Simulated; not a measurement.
# BH2+ (triplet): one geometry, many settings at scale of all distances = 1.117

Aim: run BH2+ (triplet) at one geometry under a spread of methods and options, and see what each costs and gives.

Computed with an electronic-structure code, Gaussian basis. Level: the settings change from run to run.

15 further runs of the same task are left out: 11 that didn't finish, 4 set aside as unsound or not needed.

## Step 1: The system

The geometry derives from a PBE0/def2-TZVP stationary point (not a proven minimum). All distances are scaled together.

3 atoms, charge 1, spin multiplicity 3.

Atoms are counted from 1 here; the program's logs count them from 0.

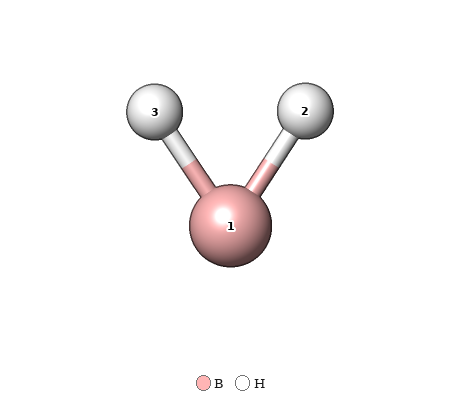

The structure; boron pink, hydrogen white; atoms are numbered from 1 in the order of the file.

## Step 2: NEVPT2(4,3)/cc-pVDZ

The input, in.yaml:

```yaml
crystal:
  periodic: [false, false, false]
  atoms:
    - {symbol: B, position_ang: [0.000000, 0.000000, -0.189192]}
    - {symbol: H, position_ang: [0.000000, 0.793691, 1.014623]}
    - {symbol: H, position_ang: [0.000000, -0.793691, 1.014623]}
basis:
  gaussian: {orbitals: cc-pVDZ}
total_charge: 1
magnetization: {spin_polarized: false, initial_magnetization: 2}
correlation: {method: sc_nevpt2, electrons: outside_noble_gas, active_space: {window: {electrons: 4, orbitals: 3}}}
```

Run with:

```bash
> dft run in.yaml --threads 1 --pin off --events-out ev --progress --plain --max-ram 2393MiB
```

Log:

```text
Functional definition: HF
  name "HF"
  cite "Fock, Z. Phys. 61, 126 (1930) doi:10.1007/BF01340294"
  parent pbe
  exchange = exact_x
  correlation = 0
221 factors; integrals over basis functions are off by at most 1.3e-3 eV
mean field evaluation 1: about -688.3233 eV, gradient 5.8e0 eV
mean field evaluation 2: about -688.3238 eV, gradient 5.8e0 eV
mean field evaluation 4: about -688.9162 eV, gradient 9.1e-1 eV
mean field evaluation 8: about -688.9398 eV, gradient 2.2e-3 eV
mean field -688.93984336 eV, -25.3180722632 hartree, gradient 2.7e-6 eV, S^2 2.000000; 0 other end points of the search recorded, 0 dependent functions left out
reference -688.93984336 eV, -25.3180722632 hartree; 4, 2 occupied and 20, 22 virtual orbitals, 221 factors
state -688.93984336 eV, -25.3180722632 hartree
state -688.93984336 eV, -25.3180722632 hartree; corrected -690.17567064 eV, -25.3634880780 hartree
Total energy: -690.17567064 eV, -25.3634880780 hartree
```

Run time: 0.09 s. Hardware: 1 thread of Arm Neoverse V1, shared host.

From the report: 4 determinants; active occupations 2.00, 1.00, 1.00.

## Step 3: CASCI(2,4)/6-31++G**

The input, in.yaml:

```yaml
crystal:
  periodic: [false, false, false]
  atoms:
    - {symbol: B, position_ang: [0.000000, 0.000000, -0.189192]}
    - {symbol: H, position_ang: [0.000000, 0.793691, 1.014623]}
    - {symbol: H, position_ang: [0.000000, -0.793691, 1.014623]}
basis:
  gaussian: {orbitals: "6-31++G**"}
total_charge: 1
magnetization: {spin_polarized: false, initial_magnetization: 2}
correlation: {active_space: {window: {electrons: 2, orbitals: 4}, fixed_orbitals: true}}
scf: {lower_state_search: full}
output: {forces: true}
```

Same command.

Log, shortened:

```text
Functional definition: HF
  name "HF"
  cite "Fock, Z. Phys. 61, 126 (1930) doi:10.1007/BF01340294"
  parent pbe
[...]
281 factors; integrals over basis functions are off by at most 1.9e-3 eV
[...]
mean field -688.81544419 eV, -25.3135006780 hartree, gradient 9.1e-7 eV, S^2 2.000000; 4 other end points of the search recorded, 0 dependent functions left out
reference -688.81544419 eV, -25.3135006780 hartree; 4, 2 occupied and 27, 29 virtual orbitals, 281 factors
state -688.81544419 eV, -25.3135006780 hartree
[...]
Total energy: -688.81544419 eV, -25.3135006780 hartree
Atom 0 at     0.000000     0.000000    -0.189192 Å, force    -0.000000     0.000000     3.639319 eV/Å
Atom 1 at     0.000000     0.793691     1.014623 Å, force     0.000000    -1.060960    -1.819659 eV/Å
Atom 2 at     0.000000    -0.793691     1.014623 Å, force     0.000000     1.060960    -1.819659 eV/Å
Dipole moment:     0.000000    -0.000000     0.183585 e Å
```

Wall time 0.18 s (1 thread of Arm Neoverse V1, shared host).

From the report: 4 determinants; active occupations 1.00, 1.00, 0.00, 0.00. With so small a space the active step adds no correlation: the energy is the mean field's.

## Step 4: CCSD(T) on UHF/STO-3G

The input, in.yaml:

```yaml
crystal:
  periodic: [false, false, false]
  atoms:
    - {symbol: B, position_ang: [0.000000, 0.000000, -0.189192]}
    - {symbol: H, position_ang: [0.000000, 0.793691, 1.014623]}
    - {symbol: H, position_ang: [0.000000, -0.793691, 1.014623]}
basis:
  gaussian: {orbitals: STO-3G}
total_charge: 1
magnetization: {spin_polarized: true, initial_magnetization: 2}
correlation: {method: ccsd_t, electrons: outside_noble_gas}
output: {forces: true}
```

Launched as before.

Log, shortened:

```text
Functional definition: HF
  name "HF"
  cite "Fock, Z. Phys. 61, 126 (1930) doi:10.1007/BF01340294"
  parent pbe
[...]
85 factors; integrals over basis functions are off by at most 7.5e-6 eV
[...]
mean field -680.39288279 eV, -25.0039772557 hartree, gradient 1.3e-6 eV, S^2 2.018716; 0 other end points of the search recorded, 0 dependent functions left out
1 core orbitals not correlated: weight in the atoms' cores, before any rotation towards them, 1.000 or more for the frozen orbitals, at most 0.000 for the correlated occupied ones
reference -680.39288279 eV, -25.0039772557 hartree; 3, 1 occupied and 3, 5 virtual orbitals, 85 factors
second order -0.62647693 eV of doubles, -0.00000000 eV of singles
cycle   1  -0.89272472 eV  change   -2.7e-1 eV  update   5.3e-2
[...]
cycle  11  -1.13423140 eV  change    8.7e-7 eV  update   2.0e-7
perturbative correction -0.00926879 eV, -0.0003406217 hartree
[...]
Total energy: -681.53638298 eV, -25.0460001126 hartree
Atom 0 at     0.000000     0.000000    -0.189192 Å, force    -0.000000    -0.000000     3.153473 eV/Å
Atom 1 at     0.000000     0.793691     1.014623 Å, force    -0.000000    -0.297923    -1.576737 eV/Å
Atom 2 at     0.000000    -0.793691     1.014623 Å, force    -0.000000     0.297923    -1.576737 eV/Å
Dipole moment:     0.000000     0.000000     0.130641 e Å
```

Wall time 0.15 s (1 thread of Arm Neoverse V1, shared host).

From the report: ⟨S²⟩ of the determinant 2.019 (pure triplet: 2.00); correlation -1.1435 eV; T1 0.016; largest double amplitude 0.11.

## Step 5: MRCISD+Q(relaxed)(4,6)/STO-3G

in.yaml, as its differences from that of step 4:

```diff
@@ -9,4 +9,4 @@
 total_charge: 1
-magnetization: {spin_polarized: true, initial_magnetization: 2}
-correlation: {method: ccsd_t, electrons: outside_noble_gas}
-output: {forces: true}
+magnetization: {spin_polarized: false, initial_magnetization: 2}
+correlation: {method: fic_mrcisd_q_relaxed, electrons: all, active_space: {window: {electrons: 4, orbitals: 6}}}
+scf: {lower_state_search: off}
```

The command is unchanged.

Log, shortened:

```text
Functional definition: HF
  name "HF"
  cite "Fock, Z. Phys. 61, 126 (1930) doi:10.1007/BF01340294"
  parent pbe
[...]
85 factors; integrals over basis functions are off by at most 7.5e-6 eV
[...]
mean field -680.27091615 eV, -24.9994950643 hartree, gradient 2.2e-6 eV, S^2 2.000000; 0 other end points of the search recorded, 0 dependent functions left out
reference -680.27091615 eV, -24.9994950643 hartree; 4, 2 occupied and 3, 5 virtual orbitals, 85 factors
state -681.54406008 eV, -25.0462822407 hartree
contracted CI cycle   1: correlation -0.00000000 eV, -0.0000000000 hartree, residual 1.68e0 eV
contracted CI cycle   2: correlation -0.01061466 eV, -0.0003900816 hartree, residual 1.06e-1 eV
contracted CI cycle   3: correlation -0.01064950 eV, -0.0003913618 hartree, residual 6.39e-3 eV
contracted CI cycle   4: correlation -0.01064977 eV, -0.0003913719 hartree, residual 8.68e-4 eV
state -681.54406008 eV, -25.0462822407 hartree; corrected -681.55471033 eV, -25.0466736302 hartree
Total energy: -681.55471033 eV, -25.0466736302 hartree
Checks for a lower state left out: stability, starts, cluster_reference, orbital_swaps, neighbouring_geometries, increment
```

Wall time 0.36 s (1 thread of Arm Neoverse V1, shared host).

From the report: 60 determinants; active occupations 1.94, 1.00, 0.99, 0.03, 0.03, 0.02.

## Step 6: CCSDT(Q) on UHF/def2-mTZVP

The input, in.yaml:

```yaml
crystal:
  periodic: [false, false, false]
  atoms:
    - {symbol: B, position_ang: [0.000000, 0.000000, -0.189192]}
    - {symbol: H, position_ang: [0.000000, 0.793691, 1.014623]}
    - {symbol: H, position_ang: [0.000000, -0.793691, 1.014623]}
basis:
  gaussian: {orbitals: def2-mTZVP}
total_charge: 1
magnetization: {spin_polarized: true, initial_magnetization: 2}
correlation: {method: ccsdt_q, electrons: valence, diis_vectors: 2}
```

The command is unchanged.

Log, shortened:

```text
Functional definition: HF
  name "HF"
  cite "Fock, Z. Phys. 61, 126 (1930) doi:10.1007/BF01340294"
  parent pbe
[...]
426 factors; integrals over basis functions are off by at most 2.3e-7 eV
[...]
mean field -688.94766455 eV, -25.3183596868 hartree, gradient 2.7e-6 eV, S^2 2.018702; 0 other end points of the search recorded, 0 dependent functions left out
1 core orbitals not correlated: weight in the atoms' cores, before any rotation towards them, 1.000 or more for the frozen orbitals, at most 0.000 for the correlated occupied ones
reference -688.94766455 eV, -25.3183596868 hartree; 3, 1 occupied and 21, 23 virtual orbitals, 426 factors
second order -1.01626947 eV of doubles, -0.00000000 eV of singles
cycle   1  -1.28243581 eV  change   -2.7e-1 eV  update   5.2e-2
[...]
cycle  15  -1.52940188 eV  change   -5.9e-8 eV  update   1.7e-7
perturbative correction -0.00013657 eV, -0.0000050189 hartree
Total energy: -690.47720300 eV, -25.3745691880 hartree
```

It took 1.4 s on 1 thread of Arm Neoverse V1, shared host.

From the report: ⟨S²⟩ of the determinant 2.019 (pure triplet: 2.00); correlation -1.5295 eV; T1 0.020; largest double amplitude 0.10.

## Step 7: All runs side by side

| level | correlated | functions | energy (eV) | time |
| --- | --- | --- | --- | --- |
| NEVPT2(4,3)/cc-pVDZ | outside noble gas | 24 | -690.1757 | 0.09 s |
| CASCI(2,4)/6-31++G** |  | 31 | -688.8154 | 0.18 s |
| CCSD(T) on UHF/STO-3G | outside noble gas | 7 | -681.5364 | 0.15 s |
| MRCISD+Q(relaxed)(4,6)/STO-3G | all | 7 | -681.5547 | 0.36 s |
| CCSDT(Q) on UHF/def2-mTZVP | valence | 25 | -690.4772 | 1.4 s |

## Step 8: What came out

| quantity | value |
| --- | --- |
| runs | 5 |
| quickest | NEVPT2(4,3)/cc-pVDZ, 0.09 s |
| slowest | CCSDT(Q) on UHF/def2-mTZVP, 1.4 s |

Total energies in different bases, with other cores or another treatment of relativity can't be set against each other. CCSDT(Q) on UHF/def2-mTZVP took 16 times as long as NEVPT2(4,3)/cc-pVDZ; the jobs differ in more than the method.
